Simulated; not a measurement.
# Bands by layer and vacuum level of the (111) face of CsCl-type SrCd (slab Sr6Cd5), part 2 of 3

How far below the vacuum do the levels of the (111) face of CsCl-type SrCd (slab Sr6Cd5) lie, and where along the normal do they sit?

DFT, PBEsol, plane-wave PAW, default files, scalar-relativistic (the session's first sound run).

So far, work function, upper face (eV): step 3 (relaxing the atoms) 2.50.

## Step 4: Bands by layer

This is the main run. States are solved along the surface zone's path and weighed by where they lie along the normal, since photoemission sees the top layers.

The input, input.yaml:

```yaml
crystal:
  lattice:
    - [5.6610968902, 0.0, 0.0]
    - [2.8305484451, 4.9026537202, 0.0]
    - [0.0, 0.0, 24.5556656378]
  atoms:
    - { symbol: Sr, position: [0.3333333333, 0.3333333333, 0.7333059747] }
    - { symbol: Cd, position: [0.6666666667, 0.6666666667, 0.684600633] }
    - { symbol: Sr, position: [0.0, 0.0, 0.6388874944] }
    - { symbol: Cd, position: [0.3333333333, 0.3333333333, 0.5955255833] }
    - { symbol: Sr, position: [0.6666666667, 0.6666666667, 0.547059061] }
    - { symbol: Cd, position: [0.0, 0.0, 0.5] }
    - { symbol: Sr, position: [0.3333333333, 0.3333333333, 0.452940939] }
    - { symbol: Cd, position: [0.6666666667, 0.6666666667, 0.4044744167] }
    - { symbol: Sr, position: [0.0, 0.0, 0.3611125056] }
    - { symbol: Cd, position: [0.3333333333, 0.3333333333, 0.315399367] }
    - { symbol: Sr, position: [0.6666666667, 0.6666666667, 0.2666940253] }
kpoints:
  mp_grid: { grid: [12, 12, 1] }
scf:
  occupations: { method: fermi_dirac, width: 0.05 }
  n_extra_bands: 22
hamiltonian:
  xc: pbesol
  pseudopotentials: { kind: paw }
output:
  forces: true
  write_potential: true
  volumetric_format: []
  dos:
    projected: true
    de: 0.05
    e_range: [-30, 12]
    method: { smearing: { sigma: 0.15, scheme: gaussian } }
  eigenstates:
    kpoints:
      - [-0.33333333, 0.33333333, 0.0]
      - [-0.375, 0.3125, 0.0]
      - [-0.41666667, 0.29166667, 0.0]
      - [-0.45833333, 0.27083333, 0.0]
      - [0.5, 0.25, 0.0]
      - [0.45833333, 0.22916667, 0.0]
      # [... 30 more points ...]
      - [-0.375, 0.25, 0.0]
      - [-0.35416667, 0.29166667, 0.0]
    e_range: [-8.0, 4.0]
    unfold:
      supercell_matrix: [[1, 0, 0], [0, 1, 0], [0, 0, 1]]
      layers:
        axis: 3
        edges: [0.103798, 0.382793, 0.3839, 0.6161, 0.617206, 0.896201]
```

Run with:

```bash
dft run input.yaml --threads 4 --pin off --max-ram 14336MiB --backend cpu --events-out ev --progress --plain --runs-dir out
```

Numbers of over 12 decimals in the logs are rounded to 6 here.

What it wrote:

```text
[...]
Crystal: 11 atoms, lattice volume = 681.528 Å³
Basis set: ecut = 420 eV, 13355 PW (Γ), exchange–correlation on 80×80×360 points (8 copies of the dense FFT grid, shifted against one another)
Bands: 102, of which v1, the nominal top of the filled ones, is band 80 counted from 1 (79 counted from 0)
Symmetry: 12 space group operations
[...]
k-points: 19 of 144
[...]
SCF iter   1: F=—  HF=-61875.243464 eV  |F-HF|=—  |Δ(HF+E_count)|=         —  Δρ=2.08e-3  dr2=3.58e-2  ethr=1.77e-3  ⟨swp⟩=10.8  Hψ=9882  notcnv=0  defer=47
[...]
SCF iter   9: F=-61875.253958 eV  HF=-61875.253958 eV  |F-HF|=1.02e-8  |Δ(HF+E_count)|=   1.43e-8  Δρ=1.13e-6  dr2=1.55e-8  ethr=6.25e-11  ⟨swp⟩=19.2  Hψ=15573  notcnv=0
SCF 1 converged in 9 iterations: F = -61875.253958 eV  dr2 = 1.55e-8
[...]
SCF converged after 9 iterations
Free energy (F): -61875.253958 eV
[...]
Internal energy: -61875.177156 eV  (E = F + TS)
E sigma→0 (E₀):  -61875.215557 eV
Entropy (-TS):   -0.076802 eV (-6.982 meV/atom)
Fermi energy:    3.612772 eV
[...]
--- Forces (eV/Å), atoms counted from 1 ---
  atom   1  Sr     0.00000000     0.00000000     0.00024942
  atom   2  Cd     0.00000000     0.00000000     0.00529729
  atom   3  Sr     0.00000000     0.00000000     0.00799201
  atom   4  Cd     0.00000000    -0.00000000    -0.00277119
  atom   5  Sr     0.00000000    -0.00000000    -0.09354354
  atom   6  Cd     0.00000000     0.00000000     0.00000000
  atom   7  Sr     0.00000000     0.00000000     0.09354354
  atom   8  Cd     0.00000000     0.00000000     0.00277119
  atom   9  Sr    -0.00000000    -0.00000000    -0.00799201
  atom  10  Cd     0.00000000     0.00000000    -0.00529729
  atom  11  Sr     0.00000000    -0.00000000    -0.00024942
  max |Σ_I F_I| component: 8.10e-18 eV/Å
--- Band table (eV; the first three rows and the last of 19) ---
  k-point 0: bands = [... 76 lower, 2.9594, 3.3649, 3.3649, 3.6556, 4.0214, 4.0214, 4.1040, 4.6339, ... 18 higher]
  k-point 1: bands = [... 76 lower, 2.9922, 3.1959, 3.3893, 3.6682, 3.9738, 4.0281, 4.2581, 4.3754, ... 18 higher]
  k-point 2: bands = [... 76 lower, 3.0673, 3.0863, 3.2961, 3.4576, 3.8662, 4.0459, 4.3327, 4.5476, ... 18 higher]
  k-point 18: bands = [... 76 lower, 2.2776, 2.5463, 3.1410, 3.1410, 4.0529, 4.2264, 4.2264, 4.4125, ... 18 higher]
```

Wall time 77 s (4 threads of Arm Neoverse V1, shared host); peak memory 2.6 GiB.

Numbers from this step:

| Property | Result |
| --- | --- |
| free energy | -61875.2540 eV |
| energy at zero smearing | -61875.2156 eV |
| smearing term TS | 0.07680 eV |
| Fermi energy | 3.613 eV |
| zero of energy | Fermi level |
| share of occupied states in no projected shell | 0.0552 of the occupied states in the window |
| DOS at the Fermi level | 9.233 states/eV/cell |
| work function, upper face | 2.481 eV |
| work function, lower face | 2.481 eV |

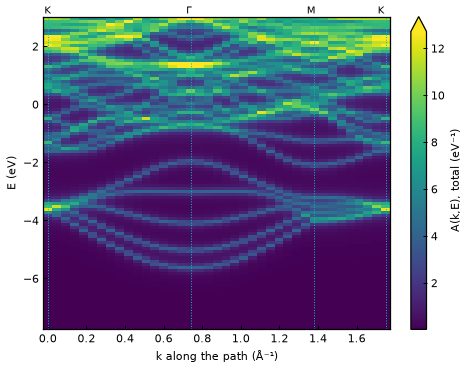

A(k,E), total over k along the path and E. Zero: Fermi level.

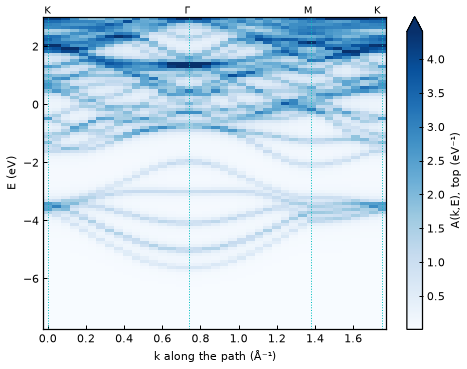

A(k,E), top over k along the path and E. Zero: Fermi level.

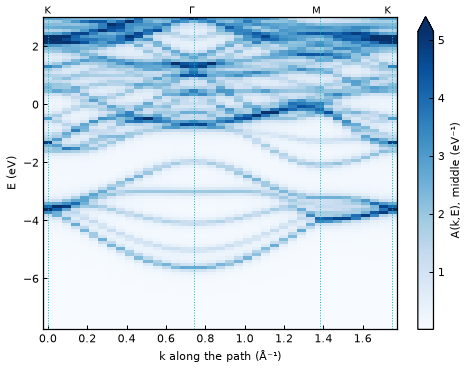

A(k,E), middle over k along the path and E. Zero: Fermi level.

Peaks of A(k,E) at the labelled points: for each region the eleven nearest the zero at most, each over 6 % of that point's highest, and the highest may be left out; weight and spread sum the levels within three half widths or 0.3 eV, so near peaks share levels. Peaks of the spectral function, the first 40 of 99 rows:

```
point  weight on  E (eV)  A (1/eV)  weight near the peak  rms spread of levels (eV)
    K      total    -1.6     4.855                     3                      0.126
    K      total   -1.34     8.739                     4                       0.19
    K      total   -1.08      4.91                     3                      0.127
    K      total   -0.48     8.213                     2                          0
    K      total    0.46     6.031                     3                      0.082
    K      total    0.62     9.734                     4                      0.127
    K      total     0.8     6.473                     4                      0.155
    K      total    0.98     5.869                     4                      0.204
    K      total    1.28     8.957                     3                      0.137
    K      total    1.88     10.82                     5                      0.107
    K      total    2.02      12.6                     7                      0.147
    K        top    -1.6      1.31                 0.684                      0.131
    K        top   -1.34     1.878                 1.067                      0.209
    K        top   -1.06     1.744                  0.79                      0.134
    K        top   -0.48     2.588                  0.63                          0
    K        top    0.62     3.395                 1.415                      0.127
    K        top     0.8     2.535                  1.48                      0.152
    K        top    0.98     2.093                 1.359                      0.207
    K        top    1.28     2.647                 0.935                      0.142
    K        top    1.86     4.201                 1.827                      0.097
    K        top    2.02     4.658                 2.288                       0.14
    K        top    2.24     3.537                 1.993                      0.137
    K     middle    -1.6     2.211                  1.62                      0.119
    K     middle   -1.34     4.956                 1.849                      0.158
    K     middle   -1.08     1.431                 1.409                      0.099
    K     middle   -0.48     3.007                 0.732                          0
    K     middle    0.46     2.204                 1.006                      0.085
    K     middle    0.62     2.897                 1.152                      0.117
    K     middle    0.98     1.658                 1.265                      0.176
    K     middle    1.28     3.624                 1.119                      0.126
    K     middle    1.88     2.305                 1.277                      0.118
    K     middle    2.24     6.788                 2.904                      0.103
    K     middle     2.7      3.02                 0.857                      0.116
    Γ      total   -1.98     4.104                     1                          0
    Γ      total   -0.82     5.746                     3                      0.083
    Γ      total   -0.66     9.134                     3                      0.083
    Γ      total   -0.24     8.839                     3                      0.137
    Γ      total    0.04     5.353                     3                      0.137
    Γ      total    0.42     10.74                     3                      0.039
    Γ      total    1.02     9.865                     5                      0.132
```

The DOS has structure finer than the step of the table below, so its rows give means over 2 eV, whole bins alone (the curve runs from -20.7 to 2.67 eV). Peaks (eV: height): total -18.7: 41.3, -17.7: 70.6, -8.5: 144; Cd 4d -8.5: 143; Cd 5s -3.5: 4.97; Sr 5s -3.9: 1.23, -1.0: 4.47, -0.5: 3.50, 1.3: 1.48.

* holds the states left over by the projection beside any projected weight of its own, shared among the starred shells. Table of DOS by E, zero at the Fermi level; means over each step; 7 of 8 lines; values in states/eV/cell:

```
E (eV)   total    Cd 4d   Cd 5s   Sr 5s  Sr 4d*  Cd 5p*    Sr 5p
   -18    17.9   0.0137  0.0500  0.0357       0  1.7e-4        0
   -16       0        0       0       0       0       0        0
   -14       0        0       0       0       0       0        0
   -12       0        0       0       0       0       0        0
   -10  9.6e-4   9.6e-4       0       0       0       0   5.4e-7
    -8    25.0     24.9  0.0145  0.0317  0.0134  0.0112   0.0143
    -6   0.341   3.2e-4   0.159   0.177  5.7e-4  6.4e-4  0.00374
    -4    3.96   0.0157    2.94   0.825  0.0624  0.0540   0.0608
    -2    2.42  0.00756   0.733    1.29   0.205   0.174  0.00946
     0    8.49   0.0153   0.467    1.84    3.36    2.80  0.00947
```

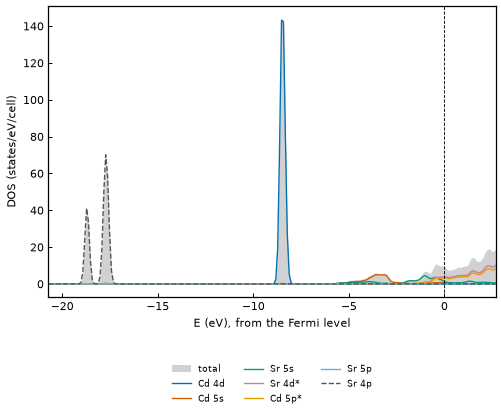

DOS, plotted against E.

Sums over each group's atoms; a table of it gives point samples, which can step over narrow peaks. DOS of the group against E, zero at the Fermi level; 7 of 18 lines; values in states/eV:

| E (eV) | other layers: Cd 4d | layer 2: Cd 4d | middle: Cd 4d | other layers: Cd 5s | other layers: Sr 5s | middle: Sr 5s | layer 2: Cd 5s |
| --- | --- | --- | --- | --- | --- | --- | --- |
| -20 | 0 | 0 | 0 | 0 | 0 | 0 | 0 |
| -18 | 0.00772 | 0.00195 | 0.00362 | 0.0448 | 0.00921 | 0.0174 | 0.00919 |
| -16 | 0 | 0 | 0 | 0 | 0 | 0 | 0 |
| -14 | 0 | 0 | 0 | 0 | 0 | 0 | 0 |
| -12 | 0 | 0 | 0 | 0 | 0 | 0 | 0 |
| -10 | 0 | 0 | 0 | 0 | 0 | 0 | 0 |
| -8 | 1.46 | 0.153 | 0.241 | 6.0e-4 | 8.8e-5 | 1.4e-4 | 3.7e-4 |
| -6 | 0 | 0 | 0 | 0.00151 | 6.8e-4 | 0.00180 | 2.7e-4 |
| -4 | 0.00923 | 0.00245 | 0.00362 | 1.52 | 0.350 | 0.411 | 0.622 |
| -2 | 0.00215 | 6.2e-4 | 4.7e-4 | 0.208 | 0.351 | 0.497 | 0.0628 |
| 0 | 0.00839 | 0.00244 | 0.00243 | 0.405 | 0.513 | 0.452 | 0.103 |
| 2 | 0.00800 | 0.00286 | 0.00226 | 0.145 | 0.308 | 0.273 | 0.0366 |

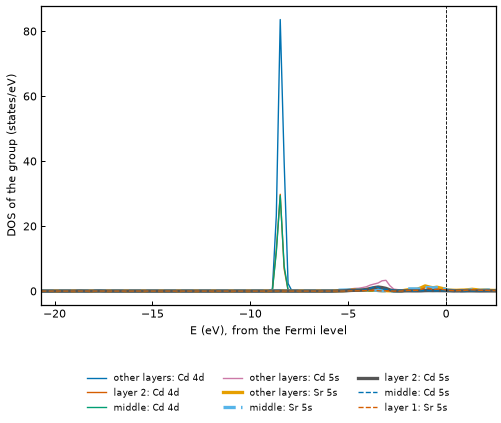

DOS of the group against E.

This run's widths, added to any smearing of the DOS itself: Gaussian 0.2 eV, Lorentzian 0.1 eV plus 0.05 an eV of depth. The intensity by binding energy, zero at the Fermi level; values in % of the maximum within 13 eV:

```csv
binding energy (eV),21.2 eV,100 eV,900 eV,1486.7 eV,8047.8 eV
0.0,11.4,2.16,0.877,0.918,3.17
2.5,0.854,0.864,0.522,0.634,3.36
5.0,0.838,1.34,0.977,1.09,3.75
7.5,9.08,9.05,9.16,9.18,9.40
10.0,3.66,3.83,3.74,3.77,4.05
12.5,-,0.830,0.728,0.792,1.37
15.0,-,1.16,0.886,1.10,3.05
17.5,-,17.1,14.5,19.2,60.9
20.0,-,3.96,2.05,2.62,7.80
```

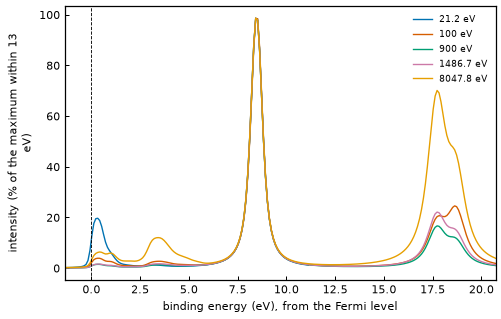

Intensity, plotted against binding energy.

Maxima picked by a test of local sharpness, so broad peaks and shoulders can be missing; peaks within 0.45 eV of a curve's cut are left out. Valence peaks, by row:

| photon energy (eV) | binding energy (eV) | height (% of the maximum within 13 eV) | main shell | its share (%) |
| --- | --- | --- | --- | --- |
| 21.2 | 8.45 | 100 | Cd 4d | 99.82 |
| 21.2 | 0.3 | 19.78 | Sr 4d* | 93.73 |
| 100 | 18.65 | 24.63 | Sr 4p | 99.54 |
| 100 | 17.85 | 20.72 | Sr 4p | 99.25 |
| 100 | 8.5 | 100 | Cd 4d | 99.83 |
| 900 | 17.75 | 16.73 | Sr 4p | 99.16 |
| 900 | 8.45 | 100 | Cd 4d | 99.91 |
| 1487 | 17.75 | 22.19 | Sr 4p | 99.34 |
| 1487 | 8.45 | 100 | Cd 4d | 99.88 |
| 8048 | 17.75 | 70.27 | Sr 4p | 99.57 |
| 8048 | 8.45 | 100 | Cd 4d | 99.52 |
| 8048 | 3.4 | 12.06 | Cd 5s | 90.78 |
| 8048 | 1 | 5.994 | Sr 5s | 59.67 |
| 8048 | 0.45 | 6.404 | Sr 5s | 47.17 |

The planar mean, electrostatic potential oscillates, so the rows of the table below give means over windows of 2.32 Å about each position, cut where the curve ends. Its maxima inside the range that stand out by 2 % of the span (Å: eV): 7.8: -3.42, 10.2: -3.37, 12.4: -3.34, 14.3: -3.37, 16.8: -3.42. Its minima: 6.5: -7.43, 8.9: -7.69, 11.2: -7.36, 13.4: -7.36, 15.7: -7.69, 18.0: -7.43.

From the Fermi level. The planar mean, electrostatic potential by z; means over each step:

| z (Å) | planar mean, electrostatic potential (eV) |
| --- | --- |
| 1.16 | 2.48 |
| 3.48 | 2.38 |
| 5.80 | -2.01 |
| 8.12 | -5.09 |
| 10.44 | -5.03 |
| 12.76 | -4.89 |
| 15.08 | -5.15 |
| 17.40 | -4.77 |
| 19.72 | 1.43 |
| 22.04 | 2.46 |
| 24.36 | 2.48 |

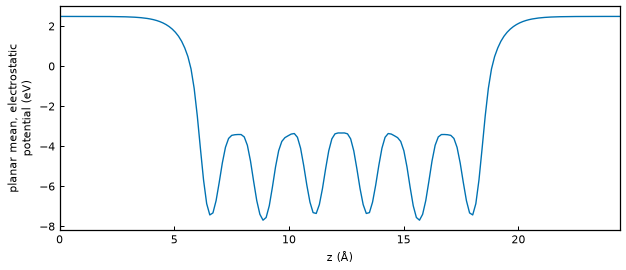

Planar mean, electrostatic potential, plotted against z.

Table of broadened DOS, unweighted empty DOS by E, zero at the Fermi level; read off at these points:

| E (eV) | broadened DOS, unweighted empty DOS (states/eV/cell) |
| --- | --- |
| -0.93 | 1.1e-4 |
| -0.72 | 0.00422 |
| -0.53 | 0.0731 |
| -0.42 | 0.228 |
| -0.23 | 1.29 |
| -0.03 | 3.71 |
| 0.17 | 6.25 |
| 0.28 | 7.09 |
| 0.47 | 8.06 |
| 0.68 | 8.72 |
| 0.88 | 9.34 |
| 0.97 | 9.72 |
| 1.18 | 10.9 |
| 1.38 | 12.4 |
| 1.57 | 13.1 |
| 1.68 | 13.2 |
| 1.88 | 13.9 |
| 2.08 | 15.7 |

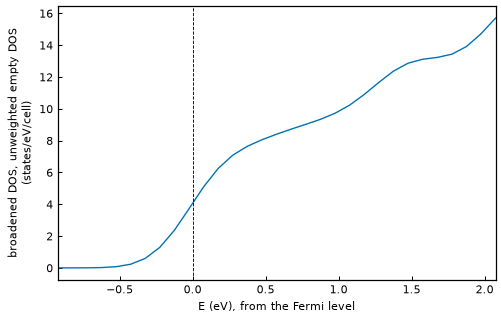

Broadened DOS, unweighted empty DOS against E.

The spectra weight each projected shell by its atomic cross section (Dirac–Hartree–Slater) and angular factor, for unpolarised light with the analyser at 54.7° from the beam. Broadening, on top of any smearing of the DOS itself: a Gaussian of 0.2 eV and a Lorentzian of 0.1 eV plus 0.05 times the binding energy (full widths), Fermi edge at 300 K. Each atom is damped by exp[−depth/(λ cos θ)], θ = 60° from the normal, λ from the universal curve. Curves are cut 10 eV under the photon energy, above any shell that the free atom's threshold puts out of reach, or at the lower edge of the window: 11.2 eV at 21.2 eV, 20.8 eV at 100 eV, 20.8 eV at 900 eV, 20.8 eV at 1486.7 eV and 20.8 eV at 8047.8 eV. A star in tables and legends marks shells that hold the states left over by the projection (5.5 % of the filled ones), a stand-in for orbitals that the files don't project on. Dipole terms alone, which is rough above 3 keV; no background, satellites or final-state effects.

How the area divides among the shells (%):

```
 shell  21.2 eV  100 eV  900 eV  1486.7 eV  8047.8 eV
 Sr 5s      0.4     1.5     0.5        0.6        2.7
 Sr 4p      0.0    35.4    26.8       32.2       54.1
 Cd 5s      0.1     2.3     1.2        1.6        7.7
 Cd 4d     83.3    59.3    70.8       65.0       35.0
Sr 4d*     15.4     1.3     0.5        0.4        0.1
```

Regions along c: top from 15.2 to 22.0 Å, middle from 9.4 to 15.1 Å.

States with weight above 0.08 nearest the zero at K of the zone, within the window kept, -5.6 to 3.0 eV (levels that the program groups as degenerate share a row):

```
E (eV)  weight, total  weight, top  weight, middle
 -1.60           1.00         0.28            0.44
 -1.33           2.00         0.41            1.18
 -1.07           1.00         0.38            0.23
 -0.47           2.00         0.63            0.73
  0.44           1.00         0.29            0.41
  0.61           2.00         0.70            0.60
  0.80           1.00         0.42            0.15
  0.99           1.00         0.36            0.28
  1.28           2.00         0.58            0.84
  1.86           2.00         0.81            0.36
```

States with weight above 0.08 nearest the zero at Γ of the zone, within the window kept, -5.6 to 3.0 eV (levels that the program groups as degenerate share a row):

```
E (eV)  weight, total  weight, top  weight, middle
 -0.83           1.00         0.33            0.33
 -0.65           2.00         0.36            1.27
 -0.25           2.00         0.71            0.57
  0.04           1.00         0.40            0.17
  0.41           2.00         0.54            0.91
  0.49           1.00         0.39            0.19
  1.02           2.00         0.40            1.21
  1.24           1.00         0.22            0.54
  1.31           2.00         0.82            0.35
  1.39           2.00         0.67            0.65
```

States with weight above 0.08 nearest the zero at M of the zone, within the window kept, -5.6 to 3.0 eV (levels that the program groups as degenerate share a row):

```csv
E (eV),"weight, total","weight, top","weight, middle"
-0.29,1.00,0.22,0.55
-0.17,1.00,0.32,0.36
-0.15,1.00,0.34,0.33
0.00,1.00,0.18,0.64
0.10,1.00,0.32,0.35
0.31,1.00,0.37,0.25
0.50,1.00,0.28,0.43
0.59,1.00,0.36,0.28
1.07,1.00,0.36,0.28
1.18,1.00,0.27,0.45
```

The largest force component on a free atom is 0.008 eV/Å, so the atoms are at rest for these settings too. At the Fermi level the DOS is 9.23 states/eV a cell.

[end of part 2 of 3]

[Logs are printed without paths, hosts, clocks, repeated set-up lines and the standing remarks that a program may print on its own settings, such as how far it seeks lower states.]

[Hosts, paths, dates, database ids (printed as entryN), source tags and the programs' standing remarks are cut or masked in the printed files.]

[Maps of the electrostatic potential energy from the program leave out the sawtooth potential of an applied field or a dipole correction, so their vacuum need not be flat; work functions include it.]
